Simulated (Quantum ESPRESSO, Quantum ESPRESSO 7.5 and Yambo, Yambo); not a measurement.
## Te2Mo (2H monolayer): G0W0 with Yambo, start to end

How does a plane-wave GW calculation on Te2Mo (2H monolayer) run from the first input to the gap?

Method: PBE and many-body steps on it, plane waves, in Quantum ESPRESSO 7.5 and Yambo 5.3.0.

**What was measured.**

- Gap 1.352 ± 0.003 eV: free-particle direct gap at K; magneto-absorption of Rydberg excitons; 4 K; monolayer (exfoliated monolayer encapsulated in hBN; kappa assumed 4.4) (“Revealing exciton masses and dielectric properties of monolayer semiconductors with high magnetic fields”, 2019, pmc:6744484).

- Gap 1.175 eV: optical gap, A:1s exciton energy at zero field; optical transmission; 4 K; monolayer (exfoliated monolayer encapsulated in hBN) (“Revealing exciton masses and dielectric properties of monolayer semiconductors with high magnetic fields”, 2019, pmc:6744484).

- Gap 1.9 eV: quasiparticle gap from dI/dV spectrum; scanning tunneling spectroscopy; 9 K; monolayer (MBE-grown monolayer on HOPG, 1H domain) on HOPG (“Electronic Janus lattice and kagome-like bands in coloring-triangular MoTe2 monolayers”, 2023, pmc:10562484).

- Gap 1.1 eV: direct optical gap (A exciton) from PL; photoluminescence; 300 K; monolayer (exfoliated monolayer on 90 nm SiO2/Si) on SiO2/Si (“Direct versus indirect band gap emission and exciton-exciton annihilation in atomically thin molybdenum ditelluride (MoTe2)”, 2016, arxiv:1602.03071).

## (1) The starting structure

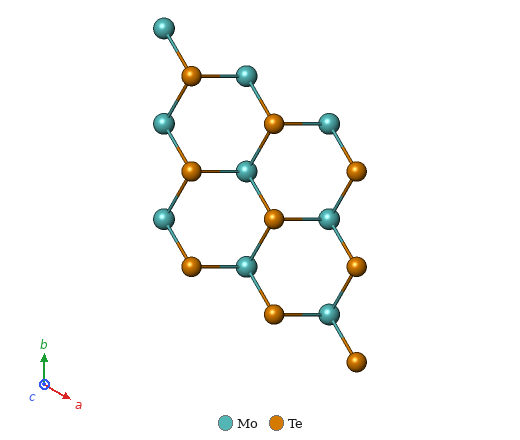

The cell as given, from above (molybdenum teal, tellurium orange). 3×3×1 cells are drawn.

The cell holds 3 atoms: 1 Mo and 2 Te. Cell: a = 3.560 Å, b = 3.560 Å, c = 17.000 Å, α = 90.0°, β = 90.0°, γ = 120.0°. Vacuum lies along c.

The structure was relaxed with PBE. The runs that relaxed it are not among those shown. Spin-orbit coupling is left out unless a step names it.

## (2) Ground state

This step: Quantum ESPRESSO 7.5; DFT, PBE, plane waves, norm-conserving pseudopotentials.

The ground-state density comes first.

File pw.in:

```
&control
  calculation = 'scf'
  prefix = 'x'
  outdir = 'o'
  pseudo_dir = 'pseudo'
/
&system
  ibrav = 0
  nat = 3
  ntyp = 2
  ecutwfc = 88.0
  nbnd = 36
  force_symmorphic = .true.
/
&electrons
  conv_thr = 1e-10
  electron_maxstep = 80
  mixing_beta = 0.5
/
ATOMIC_SPECIES
  Mo 95.95 Mo.upf
  Te 127.6 Te.upf
CELL_PARAMETERS angstrom
  3.5604220229 -0.0000000002 0.0000000000
  -1.7802110113 3.0834159202 0.0000000000
  0.0000000000 0.0000000000 17.0000000000
ATOMIC_POSITIONS crystal
  Mo 0.3333333333 0.6666666667 0.5000000000
  Te 0.6666666667 0.3333333333 0.6064934468
  Te 0.6666666667 0.3333333333 0.3935065532
K_POINTS automatic
  12 12 1 0 0 0
```

Command:

```bash
> OMP_NUM_THREADS=1 mpirun -n 4 pw.x -nk 4 -in pw.in > pw.out
```

What it wrote:

```text
Program PWSCF v.7.5 starts

     This program is part of the open-source Quantum ESPRESSO suite
     for quantum simulation of materials; please cite
         "P. Giannozzi et al., J. Phys.:Condens. Matter 21 395502 (2009);
         "P. Giannozzi et al., J. Phys.:Condens. Matter 29 465901 (2017);
         "P. Giannozzi et al., J. Chem. Phys. 152 154105 (2020);
     in publications or presentations arising from this work. More details at
     Message from routine setup:
     using ibrav=0 with symmetry is DISCOURAGED, use correct ibrav instead

     G-vector sticks info

     bravais-lattice index     =            0
     lattice parameter (alat)  =       6.7282  a.u.
     unit-cell volume          =    1259.4447 (a.u.)^3
     number of atoms/cell      =            3
     number of atomic types    =            2
     number of electrons       =        62.00
     number of Kohn-Sham states=           36
     kinetic-energy cutoff     =      88.0000  Ry
     charge density cutoff     =     352.0000  Ry
     scf convergence threshold =      1.0E-10
     mixing beta               =       0.5000
     number of iterations used =            8  plain     mixing
     Exchange-correlation= PBE
                           (   1   4   3   4   0   0   0)

     celldm(1)=   6.728223  celldm(2)=   0.000000  celldm(3)=   0.000000
     celldm(4)=   0.000000  celldm(5)=   0.000000  celldm(6)=   0.000000

     crystal axes: (cart. coord. in units of alat)
               a(1) = (   1.000000  -0.000000   0.000000 )
               a(2) = (  -0.500000   0.866025   0.000000 )
               a(3) = (   0.000000   0.000000   4.774715 )

     reciprocal axes: (cart. coord. in units 2 pi/alat)
               b(1) = (  1.000000  0.577350 -0.000000 )
               b(2) = (  0.000000  1.154701 -0.000000 )
               b(3) = ( -0.000000 -0.000000  0.209437 )
     Pseudo is Norm-conserving + core correction, Zval = 14.0
     Generated using ONCVPSP code by D. R. Hamann
     Using radial grid of 1640 points,  6 beta functions with:
     Pseudo is Norm-conserving + core correction, Zval = 24.0
     Generated using ONCVPSP code by D. R. Hamann
     Using radial grid of 1294 points,  8 beta functions with:
     Mo               14.00    95.95000     Mo( 1.00)
     Te               24.00   127.60000     Te( 1.00)

     12 Sym. Ops. (no inversion) found

   Cartesian axes

     site n.     atom                  positions (alat units)
         1        Mo     tau(   1) = (  -0.0000000   0.5773503   2.3873574  )
         2        Te     tau(   2) = (   0.5000000   0.2886751   2.8958333  )
         3        Te     tau(   3) = (   0.5000000   0.2886751   1.8788816  )

     number of k points=    19
                       cart. coord. in units 2pi/alat
        k(    1) = (   0.0000000   0.0000000   0.0000000), wk =   0.0138889
        k(    2) = (   0.0000000   0.0962250   0.0000000), wk =   0.0833333
        k(    3) = (   0.0000000   0.1924501   0.0000000), wk =   0.0833333
        k(    4) = (   0.0000000   0.2886751   0.0000000), wk =   0.0833333
        k(    5) = (   0.0000000   0.3849002   0.0000000), wk =   0.0833333
        k(    6) = (   0.0000000   0.4811252   0.0000000), wk =   0.0833333
        k(    7) = (  -0.0000000  -0.5773503   0.0000000), wk =   0.0416667
        k(    8) = (   0.0833333   0.1443376   0.0000000), wk =   0.0833333
        k(    9) = (   0.0833333   0.2405626   0.0000000), wk =   0.1666667
        k(   10) = (   0.0833333   0.3367877   0.0000000), wk =   0.1666667
     [... 7 further rows ...]
        k(   18) = (   0.2500000   0.5292377   0.0000000), wk =   0.1666667
        k(   19) = (   0.3333333   0.5773503   0.0000000), wk =   0.0277778

     Dense  grid:   140345 G-vectors     FFT dimensions: (  45,  45, 192)

     Initial potential from superposition of free atoms

     starting charge      61.9982, renormalised to      62.0000
     Starting wfcs are   36 randomized atomic wfcs

     per-process dynamical memory:   144.2 Mb

     Self-consistent Calculation

     iteration #  1     ecut=    88.00 Ry     beta= 0.50

     Threshold (ethr) on eigenvalues was too large:
     Diagonalizing with lowered threshold

     total energy              =   -1262.54544280 Ry
     estimated scf accuracy    <       0.18696191 Ry

     iteration #  2     ecut=    88.00 Ry     beta= 0.50

     total energy              =   -1262.50536624 Ry
     estimated scf accuracy    <       0.53437874 Ry

     iteration #  3     ecut=    88.00 Ry     beta= 0.50

     total energy              =   -1262.59094976 Ry
     estimated scf accuracy    <       0.13032706 Ry

     iteration #  4     ecut=    88.00 Ry     beta= 0.50

     total energy              =   -1262.60238436 Ry
     estimated scf accuracy    <       0.00225035 Ry

     iteration #  5     ecut=    88.00 Ry     beta= 0.50

     total energy              =   -1262.60282274 Ry
     estimated scf accuracy    <       0.00057769 Ry

     iteration #  6     ecut=    88.00 Ry     beta= 0.50

     total energy              =   -1262.60283571 Ry
     estimated scf accuracy    <       0.00005510 Ry

     iteration #  7     ecut=    88.00 Ry     beta= 0.50

     total energy              =   -1262.60285076 Ry
     estimated scf accuracy    <       0.00001093 Ry

     iteration #  8     ecut=    88.00 Ry     beta= 0.50

     total energy              =   -1262.60285058 Ry
     estimated scf accuracy    <       0.00000181 Ry

     iteration #  9     ecut=    88.00 Ry     beta= 0.50

     total energy              =   -1262.60285124 Ry
     estimated scf accuracy    <       0.00000056 Ry

     iteration # 10     ecut=    88.00 Ry     beta= 0.50

     total energy              =   -1262.60285125 Ry
     estimated scf accuracy    <       0.00000009 Ry

     iteration # 11     ecut=    88.00 Ry     beta= 0.50

     total energy              =   -1262.60285127 Ry
     estimated scf accuracy    <          1.2E-09 Ry

     iteration # 12     ecut=    88.00 Ry     beta= 0.50

     total energy              =   -1262.60285127 Ry
     estimated scf accuracy    <          2.9E-10 Ry

     iteration # 13     ecut=    88.00 Ry     beta= 0.50

     End of self-consistent calculation

          k = 0.0000 0.0000 0.0000 ( 17477 PWs)   bands (ev):

  -156.5656-156.5656-106.6138-106.6138-106.6138-106.6138-106.5440-106.5440
   -58.1082 -33.9132 -33.9132 -33.9031 -33.9031 -33.8503 -33.8503 -33.8402
   -33.8402 -33.8281 -33.8198 -32.2483 -32.1233 -32.1233  -9.9051  -8.9848
    -2.2916   0.9034   0.9773   0.9773   1.7380   1.7380   2.1615   5.6279
     5.6279   5.8920   5.8920   6.7213

          k = 0.0000 0.0962 0.0000 ( 17489 PWs)   bands (ev):

  -156.5656-156.5656-106.6139-106.6139-106.6138-106.6138-106.5440-106.5440
   -58.1077 -33.9127 -33.9121 -33.9039 -33.9020 -33.8508 -33.8505 -33.8418
   -33.8404 -33.8276 -33.8192 -32.2442 -32.1316 -32.1249  -9.8124  -8.9201
    -2.1887   0.7195   0.7660   1.0537   1.6133   1.8242   2.1519   5.2433
     5.3552   5.6924   5.7087   6.8881

          k = 0.0000 0.1925 0.0000 ( 17487 PWs)   bands (ev):

  -156.5656-156.5656-106.6139-106.6139-106.6139-106.6139-106.5440-106.5440
   -58.1063 -33.9107 -33.9082 -33.9066 -33.8989 -33.8522 -33.8514 -33.8462
   -33.8406 -33.8260 -33.8175 -32.2332 -32.1541 -32.1290  -9.5434  -8.7328
    -1.9040   0.1988   0.3140   1.2697   1.3069   1.7838   2.0692   4.5420
     4.7506   5.2299   5.8856   7.2040

          k = 0.0000 0.2887 0.0000 ( 17539 PWs)   bands (ev):

     [... further k-points ...]

     highest occupied, lowest unoccupied level (ev):     2.6091    3.6787

!    total energy              =   -1262.60285127 Ry
     estimated scf accuracy    <          1.7E-12 Ry

     The total energy is the sum of the following terms:
     one-electron contribution =   -3694.92972197 Ry
     hartree contribution      =    1809.25373758 Ry
     xc contribution           =    -165.31563225 Ry
     ewald contribution        =     788.38876537 Ry

     convergence has been achieved in  13 iterations

     XML data file, charge density, pseudopotentials, collected wavefunctions

=------------------------------------------------------------------------------=
   JOB DONE.
=------------------------------------------------------------------------------=
```

Wall time 3.3 min (4 MPI ranks of Intel Xeon Platinum 8259CL at 2.50GHz (Skylake/Cascade Lake), shared host); peak memory 0.95 GiB.

Numbers from this step:

| Property | Result |
| --- | --- |
| total energy | -17178.5869 eV |
| gap | 1.070 eV |
| k of the valence top | 0.3333, 0.3333, 0 |
| k of the conduction bottom | 0.3333, 0.3333, 0 |
| least direct gap | 1.070 eV |

The gap is direct, at (0.333, 0.333, 0.000).

## (3) Bands along the symmetry lines

The cheap functional maps the bands first; the places of the edges decide which points the dearer methods must see.

File pw.in:

```
&control
  calculation = 'bands'
  prefix = 'x'
  outdir = 'o'
  pseudo_dir = 'pseudo'
/
&system
  ibrav = 0
  nat = 3
  ntyp = 2
  ecutwfc = 88.0
  nbnd = 37
  force_symmorphic = .true.
/
&electrons
  conv_thr = 1e-9
  electron_maxstep = 80
  diago_full_acc = .true.
  diago_thr_init = 5e-6
/
ATOMIC_SPECIES
  Mo 95.95 Mo.upf
  Te 127.6 Te.upf
CELL_PARAMETERS angstrom
  3.5604220229 -0.0000000002 0.0000000000
  -1.7802110113 3.0834159202 0.0000000000
  0.0000000000 0.0000000000 17.0000000000
ATOMIC_POSITIONS crystal
  Mo 0.3333333333 0.6666666667 0.5000000000
  Te 0.6666666667 0.3333333333 0.6064934468
  Te 0.6666666667 0.3333333333 0.3935065532
K_POINTS crystal
  25
  0.00000000 0.00000000 0.00000000 1
  0.06250000 0.00000000 0.00000000 1
  0.12500000 0.00000000 0.00000000 1
  0.18750000 0.00000000 0.00000000 1
  0.25000000 0.00000000 0.00000000 1
  0.31250000 0.00000000 0.00000000 1
  0.37500000 0.00000000 0.00000000 1
  0.43750000 0.00000000 0.00000000 1
  0.50000000 0.00000000 0.00000000 1
  0.47916667 0.04166667 0.00000000 1
  0.45833333 0.08333333 0.00000000 1
  0.43750000 0.12500000 0.00000000 1
  0.41666666 0.16666666 0.00000000 1
  0.39583333 0.20833333 0.00000000 1
  0.37500000 0.25000000 0.00000000 1
  0.35416666 0.29166666 0.00000000 1
  0.33333333 0.33333333 0.00000000 1
  0.29166666 0.29166666 0.00000000 1
  0.25000000 0.25000000 0.00000000 1
  0.20833333 0.20833333 0.00000000 1
  0.16666666 0.16666666 0.00000000 1
  0.12500000 0.12500000 0.00000000 1
  0.08333333 0.08333333 0.00000000 1
  0.04166667 0.04166667 0.00000000 1
  0.00000000 0.00000000 0.00000000 1
```

What it wrote:

```text
[banner, memory and clock lines left out]
Program PWSCF v.7.5 starts

     Atomic positions and unit cell read from directory:
     o/x.save/

     Message from routine setup:
     using ibrav=0 with symmetry is DISCOURAGED, use correct ibrav instead

     G-vector sticks info

     bravais-lattice index     =            0
     lattice parameter (alat)  =       6.7282  a.u.
     unit-cell volume          =    1259.4447 (a.u.)^3
     number of atoms/cell      =            3
     number of atomic types    =            2
     number of electrons       =        62.00
     number of Kohn-Sham states=           37
     kinetic-energy cutoff     =      88.0000  Ry
     charge density cutoff     =     352.0000  Ry
     Exchange-correlation= PBE
                           (   1   4   3   4   0   0   0)

     celldm(1)=   6.728223  celldm(2)=   0.000000  celldm(3)=   0.000000
     celldm(4)=   0.000000  celldm(5)=   0.000000  celldm(6)=   0.000000

     crystal axes: (cart. coord. in units of alat)
               a(1) = (   1.000000  -0.000000   0.000000 )
               a(2) = (  -0.500000   0.866025   0.000000 )
               a(3) = (   0.000000   0.000000   4.774715 )

     reciprocal axes: (cart. coord. in units 2 pi/alat)
               b(1) = (  1.000000  0.577350 -0.000000 )
               b(2) = (  0.000000  1.154701 -0.000000 )
               b(3) = ( -0.000000 -0.000000  0.209437 )
     Pseudo is Norm-conserving + core correction, Zval = 14.0
     Generated using ONCVPSP code by D. R. Hamann
     Using radial grid of 1640 points,  6 beta functions with:
     Pseudo is Norm-conserving + core correction, Zval = 24.0
     Generated using ONCVPSP code by D. R. Hamann
     Using radial grid of 1294 points,  8 beta functions with:
     Mo               14.00    95.95000     Mo( 1.00)
     Te               24.00   127.60000     Te( 1.00)

     12 Sym. Ops. (no inversion) found

   Cartesian axes

     site n.     atom                  positions (alat units)
         1        Mo     tau(   1) = (  -0.0000000   0.5773503   2.3873574  )
         2        Te     tau(   2) = (   0.5000000   0.2886751   2.8958333  )
         3        Te     tau(   3) = (   0.5000000   0.2886751   1.8788816  )

     number of k points=    25
                       cart. coord. in units 2pi/alat
        k(    1) = (   0.0000000   0.0000000   0.0000000), wk =   0.0800000
        k(    2) = (   0.0625000   0.0360844   0.0000000), wk =   0.0800000
        k(    3) = (   0.1250000   0.0721688   0.0000000), wk =   0.0800000
[...]
[... 13 further rows ...]
        k(   24) = (   0.0416667   0.0721688   0.0000000), wk =   0.0800000
        k(   25) = (   0.0000000   0.0000000   0.0000000), wk =   0.0800000

     Dense  grid:   140345 G-vectors     FFT dimensions: (  45,  45, 192)

     The potential is recalculated from file :
     o/x.save/charge-density

     Starting wfcs are   36 randomized atomic wfcs +    1 random wfcs

     Band Structure Calculation

     End of band structure calculation

          k = 0.0000 0.0000 0.0000 ( 17477 PWs)   bands (ev):

  -156.5656-156.5656-106.6138-106.6138-106.6138-106.6138-106.5440-106.5440
   -58.1082 -33.9132 -33.9132 -33.9031 -33.9031 -33.8503 -33.8503 -33.8402
   -33.8402 -33.8281 -33.8198 -32.2483 -32.1233 -32.1233  -9.9051  -8.9848
    -2.2916   0.9034   0.9774   0.9774   1.7380   1.7380   2.1615   5.6279
     5.6279   5.8920   5.8920   6.7213   7.2546

          k = 0.0625 0.0361 0.0000 ( 17497 PWs)   bands (ev):

  -156.5656-156.5656-106.6139-106.6139-106.6139-106.6138-106.5440-106.5440
[...]
5.5565   5.6750   5.7761   6.8279   7.3212

          k = 0.1250 0.0722 0.0000 ( 17499 PWs)   bands (ev):

  -156.5656-156.5656-106.6139-106.6139-106.6139-106.6139-106.5440-106.5440
[...]
4.9486   5.4790   5.7926   7.0300   7.5125

[...]
k = 0.0417 0.0722 0.0000 ( 17494 PWs)   bands (ev):

  -156.5656-156.5656-106.6139-106.6139-106.6139-106.6138-106.5440-106.5440
[...]
5.4704   5.6897   5.7330   6.8556   7.3431

          k = 0.0000 0.0000 0.0000 ( 17477 PWs)   bands (ev):

  -156.5656-156.5656-106.6138-106.6138-106.6138-106.6138-106.5440-106.5440
[...]
-33.8402 -33.8281 -33.8198 -32.2483 -32.1233 -32.1233  -9.9051  -8.9848
    -2.2916   0.9034   0.9774   0.9774   1.7380   1.7380   2.1615   5.6279
     5.6279   5.8920   5.8920   6.7213   8.1544

     XML data file, pseudopotentials, collected wavefunctions
```

Elapsed: 43 s, on 4 MPI ranks; peak memory 0.66 GiB; 2.8 min of CPU time.

Numbers from this step:

- gap: 1.070 eV
- k of the valence top: 0.3333, 0.3333, 0
- k of the conduction bottom: 0.3333, 0.3333, 0
- least direct gap: 1.070 eV

The gap is 1.070 eV, as in the run before at this level.

The electronic bands at the labelled points (eV, zero at the top of the highest filled band):

| point | band 28 | band 29 | band 30 | band 31 | band 32 | band 33 | band 34 | band 35 |
| --- | --- | --- | --- | --- | --- | --- | --- | --- |
| Γ | -1.63 | -0.87 | -0.87 | -0.45 | 3.02 | 3.02 | 3.28 | 3.28 |
| M | -2.26 | -1.62 | -0.73 | -0.33 | 1.38 | 1.71 | 3.25 | 3.61 |
| K | -2.91 | -2.90 | -1.73 | 0.00 | 1.07 | 1.87 | 2.48 | 3.97 |
| Γ | -1.63 | -0.87 | -0.87 | -0.45 | 3.02 | 3.02 | 3.28 | 3.28 |

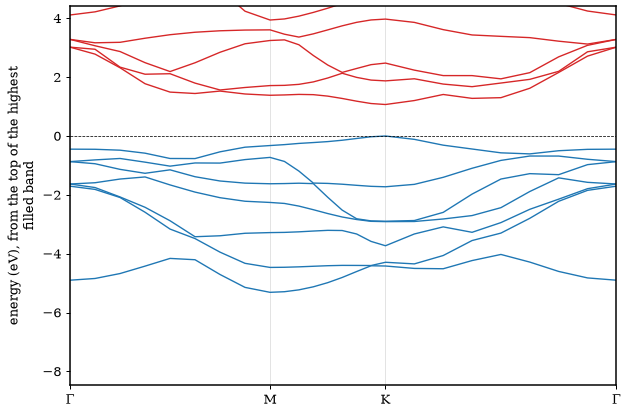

Electronic bands along the path; lines of filled and empty bands in two colours.

(Part 1 of 3 ends here.)

[Paths, hosts, dates, memory and timing lines, banners, echoed tables and standing remarks are left out of the program output.]

[Logs are printed without paths, hosts, clocks, repeated set-up lines and the standing remarks that a program may print on its own settings, such as how far it seeks lower states.]

[Runs of the session that timed out or met a known fault of the program may be left out.]

[Hosts, paths, dates, database ids (printed as entryN), source tags and the programs' standing remarks are cut or masked in the printed files.]
